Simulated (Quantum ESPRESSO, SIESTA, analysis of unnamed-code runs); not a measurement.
## Levels of V_Ca in CaF2 (Fm-3m), rung by rung (SIESTA)

We place the charge-transition levels of V_Ca in CaF2 (Fm-3m) with atom-centred orbitals, then repeat the energies at other levels of method to see what holds. Model: a cell of 81 host atoms with 1 Ca taken out.

Program: SIESTA 5.4.2. Level of theory: SIESTA numerical-orbital DFT, PBEsol, DZP basis, PseudoDojo 0.4.1 potentials converted to PSML; charged supercells in a uniform background, point-charge correction with alignment at far sites. Results are calculated unless marked as measured.

## Step 1: The structure

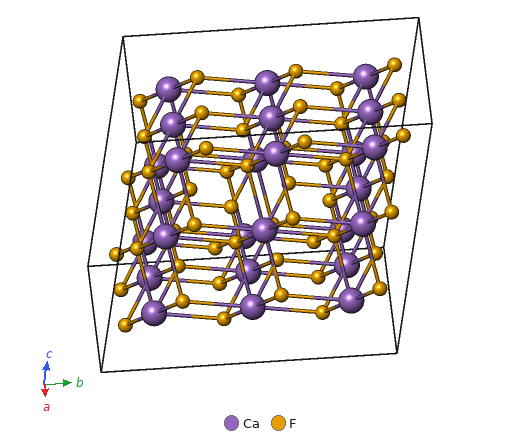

Start, viewed slightly off an axis; calcium purple, fluorine orange.

The cell holds 80 atoms: 26 Ca and 54 F. Cell: a = 11.690 Å, b = 11.690 Å, c = 11.690 Å, α = 60.0°, β = 60.0°, γ = 60.0°. It derives from CaF2 (space group Fm-3m). Nearest the centre at fractional (0.667, 0.333, 0.667): F45 at 2.39 Å, F59 at 2.39 Å, F35 at 2.39 Å, F69 at 2.39 Å, F63 at 2.39 Å, F41 at 2.39 Å, F32 at 2.39 Å, F71 at 2.39 Å.

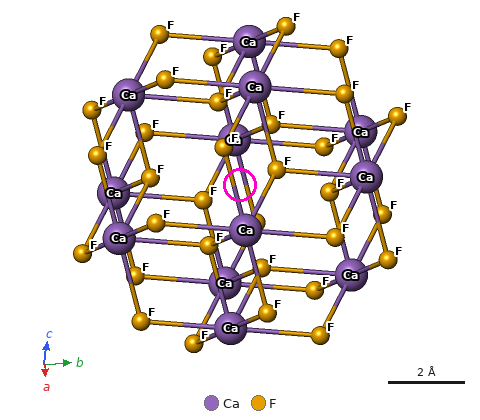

The atoms within 5 Å of the centre. A ring marks the centre wherever it is empty.

As a file:

```xyz
80
Lattice="0.0005 8.2661 8.2661 8.2661 0.0005 8.2661 8.2661 8.2661 0.0005" Properties=species:S:1:pos:R:3 pbc="T T T"
Ca    0.0000    0.0000    0.0000
F     4.1332    4.1332    4.1332
F     1.3777    1.3777    1.3777
Ca    2.7554    2.7554    0.0002
F     6.8886    6.8886    4.1333
F     4.1331    4.1331    1.3779
Ca    5.5108    5.5108    0.0003
F     9.6439    9.6439    4.1335
F     6.8885    6.8885    1.3780
Ca    2.7554    0.0002    2.7554
F     6.8886    4.1333    6.8886
F     4.1331    1.3779    4.1331
Ca    5.5108    2.7555    2.7555
F     9.6439    6.8887    6.8887
F     6.8885    4.1333    4.1333
Ca    8.2661    5.5109    2.7557
F    12.3993    9.6441    6.8889
F     9.6439    6.8886    4.1334
Ca    5.5108    0.0003    5.5108
F     9.6439    4.1335    9.6439
F     6.8885    1.3780    6.8885
Ca    8.2661    2.7557    5.5109
F    12.3993    6.8889    9.6441
F     9.6439    4.1334    6.8886
Ca   11.0215    5.5111    5.5111
F    15.1547    9.6443    9.6443
F    12.3992    6.8888    6.8888
Ca    0.0002    2.7554    2.7554
F     4.1333    6.8886    6.8886
F     1.3779    4.1331    4.1331
Ca    2.7555    5.5108    2.7555
F     6.8887    9.6439    6.8887
F     4.1333    6.8885    4.1333
Ca    5.5109    8.2661    2.7557
F     9.6441   12.3993    6.8889
F     6.8886    9.6439    4.1334
Ca    2.7555    2.7555    5.5108
F     6.8887    6.8887    9.6439
F     4.1333    4.1333    6.8885
Ca    5.5109    5.5109    5.5109
F     9.6441    9.6441    9.6441
F     6.8886    6.8886    6.8886
Ca    8.2663    8.2663    5.5111
F    12.3995   12.3995    9.6443
F     9.6440    9.6440    6.8888
Ca    5.5109    2.7557    8.2661
F     9.6441    6.8889   12.3993
F     6.8886    4.1334    9.6439
Ca    8.2663    5.5111    8.2663
F    12.3995    9.6443   12.3995
F     9.6440    6.8888    9.6440
Ca   11.0217    8.2664    8.2664
F    15.1549   12.3996   12.3996
F    12.3994    9.6442    9.6442
Ca    0.0003    5.5108    5.5108
F     4.1335    9.6439    9.6439
F     1.3780    6.8885    6.8885
Ca    2.7557    8.2661    5.5109
F     6.8889   12.3993    9.6441
F     4.1334    9.6439    6.8886
Ca    5.5111   11.0215    5.5111
F     9.6443   15.1547    9.6443
F     6.8888   12.3992    6.8888
Ca    2.7557    5.5109    8.2661
F     6.8889    9.6441   12.3993
F     4.1334    6.8886    9.6439
Ca    5.5111    8.2663    8.2663
F     9.6443   12.3995   12.3995
F     6.8888    9.6440    9.6440
F    12.3996   15.1549   12.3996
F     9.6442   12.3994    9.6442
Ca    5.5111    5.5111   11.0215
F     9.6443    9.6443   15.1547
F     6.8888    6.8888   12.3992
Ca    8.2664    8.2664   11.0217
F    12.3996   12.3996   15.1549
F     9.6442    9.6442   12.3994
Ca   11.0218   11.0218   11.0218
F    15.1550   15.1550   15.1550
F    12.3995   12.3995   12.3995
```

Screening for the image-charge correction: ε∞ = 2.32, ε0 = 8.09, from a response run on this crystal (DFPT, PBEsol, Quantum ESPRESSO) at that run's own cell.

The cell's shortest repeat is 11.7 Å.

The primitive cell was relaxed at this level beforehand, to 41.83 Å³.

The defect-free supercell was relaxed beforehand, from displaced atoms: they ended at most 0.01 Å from the sites they started about, so the symmetric structure holds.

## Step 2: Band edges

Levels are counted from the valence top, which comes from the unit cell, dense mesh; the energy of the host comes from the defect-free supercell at the defects' own k-points, so that the host's part of the sampling error cancels.

Contents of host.fdf:

```
SystemName                      CaF2
SystemLabel                     host
NumberOfSpecies                 2
NumberOfAtoms                   3
%block ChemicalSpeciesLabel
  1   20 Ca
  2    9 F
%endblock ChemicalSpeciesLabel
LatticeConstant                 1.0 Ang
%block LatticeVectors
     0.000158000     2.755377000     2.755377000
     2.755377000     0.000158000     2.755377000
     2.755377000     2.755377000     0.000158000
%endblock LatticeVectors
AtomicCoordinatesFormat         Fractional
%block AtomicCoordinatesAndAtomicSpecies
     0.000000000     0.000000000     0.000000000  1
     0.750001270     0.750001270     0.750001270  2
     0.249998730     0.249998730     0.249998730  2
%endblock AtomicCoordinatesAndAtomicSpecies
%block kgrid.MonkhorstPack
   10   0   0  0.00
    0  10   0  0.00
    0   0  10  0.00
%endblock kgrid.MonkhorstPack
XC.Functional                   GGA
XC.Authors                      PBEsol
PAO.BasisSize                   DZP
PAO.EnergyShift                 0.005 Ry
Mesh.Cutoff                     300 Ry
OccupationFunction              FD
ElectronicTemperature           0.01 eV
MaxSCFIterations                150
SCF.MustConverge                true
SCF.Mixer.Method                Pulay
SCF.Mixer.Weight                0.2
SCF.Mixer.History               10
SCF.DM.Tolerance                1.0e-4
SCF.H.Tolerance                 1.0e-3 eV
WriteForces                     true
Charge.Mulliken                 end
```

Started as:

```console
OMP_NUM_THREADS=1 siesta host.fdf > host.out
```

Output:

```text
Version         : 5.4.2

                           ***********************
                           *  WELCOME TO SIESTA  *
                           ***********************

[...]
reinit: Reading from file host.fdf

reinit: -----------------------------------------------------------------------
reinit: System Name: CaF2
reinit: -----------------------------------------------------------------------
reinit: System Label: host
reinit: -----------------------------------------------------------------------

initatom: Reading input for the pseudopotentials and atomic orbitals ----------
Species number:   1 Atomic number:   20 Label: Ca
Species number:   2 Atomic number:    9 Label: F

[... pseudopotential checks and orbital generation ...]

prinput: Basis input

PAO.BasisType split

%block ChemicalSpeciesLabel
    1   20 Ca                      # Species index, atomic number, species label
    2    9 F                       # Species index, atomic number, species label
%endblock ChemicalSpeciesLabel

%block PAO.Basis                 # Define Basis set
# WARNING: This information might be incomplete!
[...]
(Free)E + p*V (eV/cell)    -2393.3425
Target enthalpy (eV/cell)    -2393.3385
[...]
siesta: Final energy (eV):
siesta:  Band Struct. =    -510.388188
siesta:       Kinetic =    1243.194237
siesta:       Hartree =     615.950871
siesta:         Exch. =    -461.727381
siesta:         Corr. =     -33.750327
siesta:   Exch.-corr. =    -495.477708
siesta:  Ion-electron =   -2459.297160
siesta:       Ion-ion =   -1297.708697
siesta:         Total =   -2393.338457
siesta:         Fermi =      -6.660016
[...]
siesta: Stress tensor (static) (eV/Ang**3):
siesta:     0.000095   -0.000019   -0.000019
siesta:    -0.000019    0.000095   -0.000019
siesta:    -0.000019   -0.000019    0.000095
[...]
siesta: Cell volume =         41.834610 Ang**3
[...]
siesta: Pressure (static):
siesta:                Solid            Molecule  Units
siesta:          -0.00000104         -0.00000112  Ry/Bohr**3
siesta:          -0.00009549         -0.00010248  eV/Ang**3
siesta:          -0.15299696         -0.16419789  kBar
[...]
mulliken: Qtot =       24.000

Mulliken Atomic Populations:
Atom #   charge [q] valence [e]  Species
     1     1.298671    8.701329  Ca
     2    -0.649335    7.649335  F
     3    -0.649335    7.649335  F
 Total     0.000000

Job completed
```

Wall time 15 s (1 MPI rank of Arm Neoverse V1, shared host); peak memory 0.19 GiB.

The gap at this level is 6.52 eV.

Test of the sampling: at one point at (¼, ¼, ¼) the host's energy lies 1 meV an atom below its value on the primitive cell's dense mesh, close enough for the relaxations.

(Continued in part 2 of 3.)

[Logs are printed without paths, hosts, clocks, repeated set-up lines and the standing remarks that a program may print on its own settings, such as how far it seeks lower states.]

[Hosts, paths, dates, database ids (printed as entryN), source tags and the programs' standing remarks are cut or masked in the printed files.]

[For some hosts the program warned that the k-mesh of the response run may be too coarse for force constants and the static dielectric constant; such warnings are not shown here.]

[Charge tables in the logs are Mulliken or Hirshfeld populations, whose sizes and signs can differ; where basis functions stand at a vacancy, SIESTA counts their charge against the missing atom's valence.]

[In relaxation paths of CP2K, step 0 can be the structure after the first move, since the trajectory file begins there, and the last row can be the final structure solved once more.]

[This study's Quantum ESPRESSO runs used version 7.5.]
